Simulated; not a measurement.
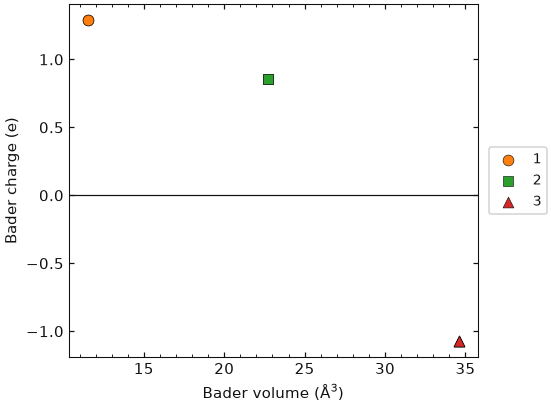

Bader charges of the atoms (positive: electrons lost), against the volumes of their basins.

The material is KFeS2, space group C2/c (No. 15), 8 atoms in the cell.

Method: DFT with r2SCAN, PAW plane waves, Ueff = 5.73 eV on Fe d, spin-polarised, 3×3×4 k mesh, 500 eV cutoff.

Q: Which number is which element?

A: 1 is Fe; 2 is K; 3 is S. The Bader charges are Fe +1.29 e, K +0.86 e and S −1.07 e.

Time and hardware: the run behind this needed 3.2 min (wall time) on one thread of AMD EPYC 9R14 (Zen 4). Shared host; development build.
